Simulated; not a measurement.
## Single-point calculation, with input and output: Ti4Si8B

System: Ti4Si8B (slab, 13 atoms in the cell).
Method: DFT, PBEsol, plane waves, PAW, no spin polarisation.

The structure derives from a Materials Project entry. Figures and captions count atoms from 1; the log counts them from 0 in places.

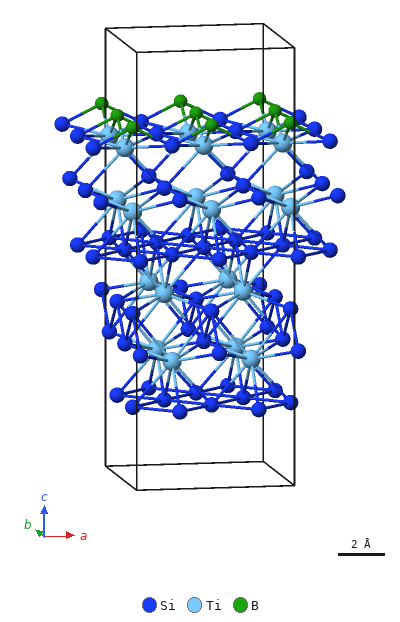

**Figure 1.** The structure (ball-and-stick view of the 2 × 2 repeat of the cell, with the vacuum cut short, seen slightly off an axis; bonded neighbours outside the cell are drawn too).

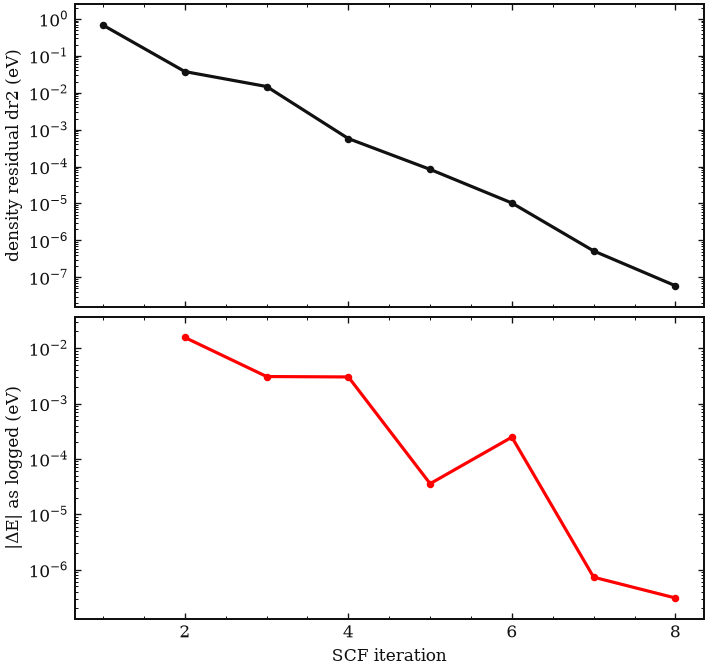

**Figure 2.** Convergence of the self-consistent field: density residual dr2 and size of the energy change against the SCF iteration. The residual falls at every step.

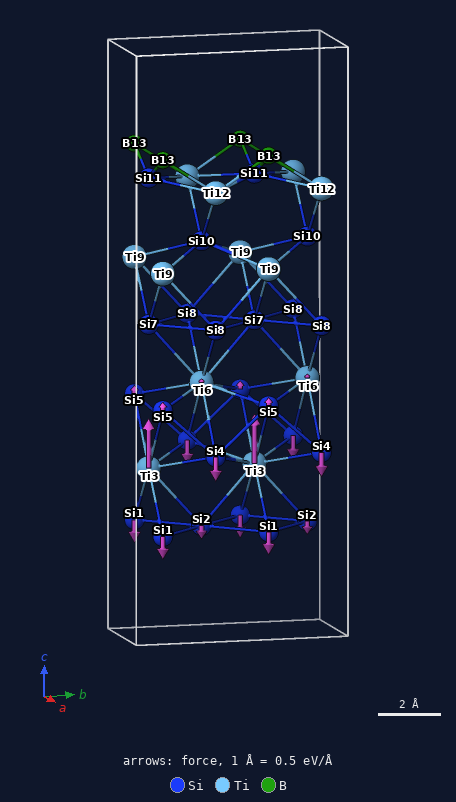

**Figure 3.** Forces on the atoms as pink arrows (ball-and-stick view of the 1 × 2 repeat of the cell, with the vacuum cut short, seen slightly off an axis; atoms are numbered from 1 in the order of the input); the smallest are left out. The largest act on Ti3 (0.83 eV/Å); Si4 (0.42 eV/Å); Si1 (0.39 eV/Å). The geometry is not a stationary point of this energy.

The input that produced these results follows, with the program's output.

The input:
```yaml
crystal:
  lattice:
    - [3.5170496026, 0.0, 0.0]
    - [0.0, 3.5556151827, 0.0]
    - [0.0, 0.0, 30.3828910781]
  atoms:
    - { symbol: Si, position: [0.0, 0.25, 0.2797627118] }
    - { symbol: Si, position: [0.5, 0.75, 0.2800089121] }
    - { symbol: Ti, position: [0.5, 0.25, 0.3446952115] }
    - { symbol: Si, position: [0.0, 0.75, 0.3633653497] }
    - { symbol: Si, position: [0.0, 0.25, 0.4160734519] }
    - { symbol: Ti, position: [0.5, 0.75, 0.4347435901] }
    - { symbol: Si, position: [0.5, 0.25, 0.5001160318] }
    - { symbol: Si, position: [0.0, 0.75, 0.5004706023] }
    - { symbol: Ti, position: [0.0, 0.25, 0.5641393915] }
    - { symbol: Si, position: [0.5, 0.75, 0.5881609939] }
    - { symbol: Si, position: [0.5, 0.25, 0.6585920674] }
    - { symbol: Ti, position: [0.0, 0.75, 0.6488109738] }
    - { symbol: B, position: [0.0, 0.25, 0.686886739] }
basis:
  ecutwfc: 420
  precision: f64
kpoints:
  mp_grid: { grid: [8, 8, 1] }
hamiltonian:
  xc: pbesol
scf:
  occupations: { method: gaussian, width: 0.1 }
  eigensolver: { kind: davidson }
output:
  forces: true
  eigenvalues: true
efield:
  axis: 3
  dipole_correction: true
  ramp_width: 0.04
```

Command:
```bash
dft run input.yaml --threads 1 --pin off --max-ram 2560MiB --backend cpu --events-out ev --progress --plain --runs-dir out
```

Log:
```
Engine: dft, x86_64-unknown-linux-gnu
Pseudopotentials: kind: paw
Pseudopotential: Si, paw, valence charge 4, recommended cutoff 420 eV (normal), Si.paw
Pseudopotential: Ti, paw, valence charge 12, recommended cutoff 420 eV (normal), Ti.paw
Pseudopotential: B, paw, valence charge 3, recommended cutoff 420 eV (normal), B.paw
Functional definition: PBEsol
  exchange = pbesol_x
  correlation = pbesol_c
Crystal: 13 atoms, lattice volume = 379.946 Å³
Basis set: ecut = 420 eV, 7413 PW (Γ), exchange–correlation on 48×48×432 points (8 copies of the dense FFT grid, shifted against one another)
Bands: 55, of which v1, the nominal top of the filled ones, is band 42 counted from 1 (41 counted from 0)
Symmetry: 4 space group operations
Space group: Pmm2 (ITA 25), of the structure as read, at distance tolerance 7.2e-5 Å
k-points: 25 of 64
Non-local potential: Si, projectors of the file, l = 0: 2, l = 1: 2, l = 2: 2
Non-local potential: Ti, projectors of the file, l = 0: 3, l = 1: 2, l = 2: 3, l = 3: 1
Non-local potential: B, projectors of the file, l = 0: 2, l = 1: 2, l = 2: 1
PAW form: soft (Blöchl's): semilocal exchange-correlation on the pseudo side does not see the compensation charge
PAW frozen core: Si, regenerated for the run's functional, and the local potential with it (the file was generated under x = pbe(κ = 0.804, μ = 0.2195149727645171), c = pbe(β = 0.06672455060314922))
PAW frozen core: Ti, regenerated for the run's functional, and the local potential with it (the file was generated under x = pbe(κ = 0.804, μ = 0.2195149727645171), c = pbe(β = 0.06672455060314922))
PAW frozen core: B, regenerated for the run's functional, and the local potential with it (the file was generated under x = pbe(κ = 0.804, μ = 0.2195149727645171), c = pbe(β = 0.06672455060314922))
PAW one-centre angular grid: Si, 110 points (default); XC on 64 Gauss nodes
PAW one-centre angular grid: Ti, 590 points (default); XC on 64 Gauss nodes
PAW one-centre angular grid: B, 110 points (default); XC on 64 Gauss nodes
Initial density: superposition of atomic densities (neutral atoms: chi_scale 0, normalization atom), corrected by the library's trained network
Initial wavefunctions: pseudopotential atomic-orbital guess
Functional: x = pbesol(κ = 0.804, μ = 0.12345679012345678), c = pbesol(β = 0.046)
SCF iter   1: F=—  HF=-15023.512106 eV  |F-HF|=—  |Δ(HF+E_count)|=         —  Δρ=4.54e-3  dr2=6.72e-1  ethr=1.77e-3  p=-0.034 e·Å  D=-1.61e-2 V/Å  ΔV_dip=0.49 eV  dr2_dipole=3.45e-1  V_vac-E_F(+/−)=5.26/4.77 eV  ⟨swp⟩=12.2  Hψ=7049  notcnv=1
efield: sawtooth ramp at fractional position 0.9633 (placed from the atoms, in the widest stretch of the axis that holds none; the zero of the levels goes with the place), width 0.0400; the density the first Hamiltonian is built on has a dipole p = -0.034 e·Å; the dipole correction subtracts the counter field D = -1.61e-2 V/Å, which shifts the + side's vacuum level by +0.49 eV against the − side's; the planar-averaged density in the ramp window peaks in size at 2.0e-5 e/Å³
preconditioner: auto → LDOS  [metal: Δε(μ)=0.017 eV  Ē_g=6.258 eV  σ=0.100 eV  W_gap=0.09  n_scr=64 (ndim 8)  ℏωp=13.6 eV  f_vac=0.480  D(μ)=5.90/eV (n_scr^D=16)  β→1.0]
iter 2 solved again at ethr=3.34e-5 eV; its pass at ethr=8.09e-4 eV (dr2=2.77e-2 eV) is discarded
SCF iter   2: F=—  HF=-15023.496499 eV  |F-HF|=—  |Δ(HF+E_count)|=   1.56e-2  Δρ=1.91e-3  dr2=3.73e-2  ethr=3.34e-5  p=-0.028 e·Å  D=-1.34e-2 V/Å  ΔV_dip=0.41 eV  dr2_dipole=1.17e-5  V_vac-E_F(+/−)=5.55/5.15 eV  ⟨swp⟩=5.0  Hψ=6578  notcnv=0  defer=6
eigensolver tolerance schedule calibrated: the retry pair's looser diagonalisation under-reported the residual by θ = 0.26 (0.18/decade); ethr = c·dr2/N_el runs at the constant in force after the calibration composes with the one it found (an armed cap, an earlier calibration), c = 2.9e-2
SCF iter   3: F=—  HF=-15023.493431 eV  |F-HF|=—  |Δ(HF+E_count)|=   3.07e-3  Δρ=1.18e-3  dr2=1.47e-2  ethr=1.31e-5  p=-0.033 e·Å  D=-1.59e-2 V/Å  ΔV_dip=0.48 eV  dr2_dipole=2.25e-3  V_vac-E_F(+/−)=5.63/5.14 eV  ⟨swp⟩=5.1  Hψ=4336  notcnv=0  defer=1
SCF iter   4: F=—  HF=-15023.490408 eV  |F-HF|=—  |Δ(HF+E_count)|=   3.02e-3  Δρ=2.15e-4  dr2=5.72e-4  ethr=5.19e-6  p=-0.031 e·Å  D=-1.48e-2 V/Å  ΔV_dip=0.45 eV  dr2_dipole=1.39e-4  V_vac-E_F(+/−)=5.62/5.17 eV  ⟨swp⟩=4.2  Hψ=3329  notcnv=0  defer=1
SCF iter   5: F=—  HF=-15023.490373 eV  |F-HF|=—  |Δ(HF+E_count)|=   3.57e-5  Δρ=6.79e-5  dr2=8.38e-5  ethr=2.02e-7  p=-0.030 e·Å  D=-1.44e-2 V/Å  ΔV_dip=0.44 eV  dr2_dipole=1.86e-5  V_vac-E_F(+/−)=5.62/5.18 eV  ⟨swp⟩=4.8  Hψ=3740  notcnv=0
SCF iter   6: F=—  HF=-15023.490619 eV  |F-HF|=—  |Δ(HF+E_count)|=   2.47e-4  Δρ=3.59e-5  dr2=1.03e-5  ethr=2.95e-8  p=-0.030 e·Å  D=-1.41e-2 V/Å  ΔV_dip=0.43 eV  dr2_dipole=6.97e-7  V_vac-E_F(+/−)=5.62/5.19 eV  ⟨swp⟩=4.4  Hψ=3248  notcnv=0  defer=1
SCF iter   7: F=—  HF=-15023.490619 eV  |F-HF|=—  |Δ(HF+E_count)|=   7.31e-7  Δρ=7.47e-6  dr2=5.19e-7  ethr=3.64e-9  p=-0.029 e·Å  D=-1.40e-2 V/Å  ΔV_dip=0.43 eV  dr2_dipole=1.69e-9  V_vac-E_F(+/−)=5.62/5.20 eV  ⟨swp⟩=4.7  Hψ=3497  notcnv=0  defer=1
SCF iter   8: F=-15023.490619 eV  HF=-15023.490619 eV  |F-HF|=6.08e-9  |Δ(HF+E_count)|=   3.08e-7  Δρ=2.46e-6  dr2=5.92e-8  ethr=1.83e-10  p=-0.029 e·Å  D=-1.40e-2 V/Å  ΔV_dip=0.42 eV  dr2_dipole=8.35e-9  V_vac-E_F(+/−)=5.62/5.20 eV  ⟨swp⟩=4.8  Hψ=3539  notcnv=0  defer=1
the search or the solves at the SCF's close may have found levels that the self-consistency loop had missed (the run counts none). By its estimate they hold under 1e-12 electrons; where the run keeps them, the occupations were computed again with them
SCF 1 converged in 8 iterations: F = -15023.490619 eV  dr2 = 5.92e-8
  Residual-converged pass: ⟨swp⟩=4.2  Hψ=3501  notcnv=0  max |occ|·‖R‖ = 6.2e-6 eV (tolerance 6.7e-6 eV)  dr2=6.15e-8  dr2_onsite=1.26e-9  max |Δocc| = 7.8e-10
  greatest PAW one-centre occupation: 0.999 electrons in one spin orbital (limit 2), on the Ti atom at site 11 (counted from 0), in its partial waves of l = 0
SCF converged after 8 iterations
Free energy (F): -15023.490619 eV
Harris-Foulkes:  -15023.490619 eV  (|F-HF|=6.08e-9)
Internal energy: -15023.460895 eV  (E = F + TS)
E sigma→0 (E₀):  -15023.475757 eV
Entropy (-TS):   -0.029723 eV (-2.286 meV/atom)
Fermi energy:    2.878549 eV
Dipole field:    D = -0.013888 V/Å  (p = -0.029161 e·Å, saw-weighted, corrected)
Work function:   Φ+ = 5.6197 eV   Φ− = 5.1977 eV
Levels:          The Fermi level and band energies are counted from a zero that moves with the ramp; work functions are not
--- Per-component energies (eV) ---
  E_band       = -1218.134984
  E_kinetic    = 1484.794493
  E_local      = -81248.307548  (includes V_loc(G=0)·N_el)
  E_nonlocal   = 256.322697
  E_hartree    = 39955.696625
  E_xc         = -869.002963
  E_vxc        = -915.516655  (∫ρ·V_xc dr)
  E_paw        = -8158.130735  (= ΣΔE_a)
  E_vpaw       = -706.931019  (= ΣTr[D̂ρ^β])
  E_aug_tail   = 0.000520  (compensation charges beyond the density's cutoff)
  E_efield     = 0.000202  (sawtooth field / dipole correction)
  E_vefield    = 0.084597  (∫n·V_field dr)
  E_ewald      = 33554.341078
  E_core_change = 0.824733  (= ΣΔE_core)
  E_smearing   = -0.029723  (= −TS)
  E_closure    = 0.000000  (closes the sum)
  Σ components = -15023.490619   (vs F -15023.490619, Δ=0.00e0)
--- Forces (eV/Å), atoms counted from 1 ---
  atom   1  Si     0.00000000     0.00000000    -0.38911394
  atom   2  Si     0.00000000     0.00000000    -0.23281259
  atom   3  Ti    -0.00000000    -0.00000000     0.82822636
  atom   4  Si     0.00000000     0.00000000    -0.41579831
  atom   5  Si    -0.00000000     0.00000000     0.14496151
  atom   6  Ti    -0.00000000     0.00000000     0.07110065
  atom   7  Si    -0.00000000     0.00000000     0.00782724
  atom   8  Si     0.00000000    -0.00000000    -0.01536510
  atom   9  Ti     0.00000000    -0.00000000    -0.00051698
  atom  10  Si     0.00000000     0.00000000    -0.00040387
  atom  11  Si    -0.00000000     0.00000000     0.00102329
  atom  12  Ti    -0.00000000     0.00000000     0.00139934
  atom  13  B      0.00000000    -0.00000000    -0.00042041
  max |Σ_I F_I| component: 1.07e-4 eV/Å
--- Band table (eV; the first three rows and the last of 25) ---
  k-point 0: bands = ["-53.4475", "-53.4131", "-53.3697", "-52.9894", "-29.9039", "-29.8796", "-29.8670", "-29.8302", "-29.8143", "-29.8090", "-29.8007", "-29.7949", "-29.7299", "-29.4989", "-29.4978", "-29.3222", "-9.7274", "-9.1077", "-8.4710", "-7.9027", "-5.7999", "-4.3297", "-2.1395", "-0.8830", "-0.1388", "0.0864", "0.2205", "0.2462", "0.2497", "0.3191", "0.5556", "0.8386", "0.8752", "0.9495", "0.9938", "1.2622", "1.3978", "1.8472", "2.1684", "2.1685", "2.1734", "3.4971", "3.6125", "3.8641", "3.9676", "4.0936", "4.1269", "4.1963", "4.3487", "5.1047", "5.1299", "5.2332", "5.8150", "5.9769", "6.0587"]
  k-point 1: bands = ["-53.4467", "-53.4126", "-53.3691", "-52.9887", "-29.9045", "-29.8876", "-29.8659", "-29.8295", "-29.8257", "-29.8110", "-29.8067", "-29.7938", "-29.7290", "-29.5100", "-29.4979", "-29.3217", "-9.5426", "-8.9277", "-8.2991", "-7.7385", "-5.6729", "-4.2081", "-2.1353", "-1.5978", "-1.0737", "-0.8915", "-0.4349", "0.0003", "0.1024", "0.3928", "0.7423", "0.8499", "0.9572", "1.1054", "1.2276", "1.3826", "1.5196", "1.9428", "2.0741", "2.0844", "2.6856", "3.0514", "3.6183", "3.8644", "3.9138", "4.2603", "4.2753", "4.5424", "4.5536", "4.8845", "5.2879", "5.2991", "5.6217", "6.0102", "6.0971"]
  k-point 2: bands = ["-53.4450", "-53.4115", "-53.3677", "-52.9871", "-29.9223", "-29.8926", "-29.8631", "-29.8429", "-29.8353", "-29.8280", "-29.8090", "-29.7921", "-29.7267", "-29.5386", "-29.4954", "-29.3206", "-8.9958", "-8.3942", "-7.8162", "-7.2520", "-5.3606", "-4.1329", "-3.3514", "-2.8457", "-2.2799", "-1.6151", "-1.1671", "-0.4084", "-0.2884", "0.5725", "0.7019", "0.7671", "0.9815", "1.2238", "1.3346", "1.4834", "1.6451", "1.8867", "2.2188", "2.5026", "2.5591", "3.2151", "3.5164", "3.9497", "3.9984", "4.0732", "4.2886", "4.4461", "4.8204", "5.1615", "5.2161", "5.2611", "5.5908", "5.7940", "5.9968"]
  k-point 24: bands = ["-53.4381", "-53.4056", "-53.3615", "-52.9803", "-29.9431", "-29.9326", "-29.8996", "-29.8963", "-29.8582", "-29.8263", "-29.8194", "-29.7911", "-29.7830", "-29.5683", "-29.5629", "-29.3118", "-5.6317", "-5.5978", "-5.5853", "-4.6343", "-4.4143", "-4.4024", "-4.2024", "-3.7513", "-3.7413", "-3.1485", "-2.7763", "-2.6140", "-2.5637", "-0.7920", "-0.6769", "-0.6237", "-0.5007", "-0.2565", "0.1356", "0.2375", "0.7764", "0.8801", "1.3817", "1.9202", "2.1549", "2.2925", "2.3436", "3.4907", "4.5021", "4.8987", "4.9014", "4.9737", "4.9855", "5.0181", "5.0722", "5.2550", "5.3596", "5.9515", "6.0106"]
```

Results in brief:

| quantity | value |
| --- | --- |
| outcome | converged |
| electrons treated | 83 |
| free energy | −15023.4906 eV |
| Fermi energy | 2.879 eV |
| gap on the k-point mesh | none (metallic) |
| largest force (length of the vector) | 0.828 eV/Å |
| hardware | 1 thread of Intel Xeon @ 2.90GHz (Ice Lake), 64 GiB of memory available, shared host |
| wall time | 90 s |
| peak memory | 0.7 GiB |

Remarks:

Settings chosen away from the usual ones: scf.eigensolver.kind set to davidson; basis.precision set to f64.
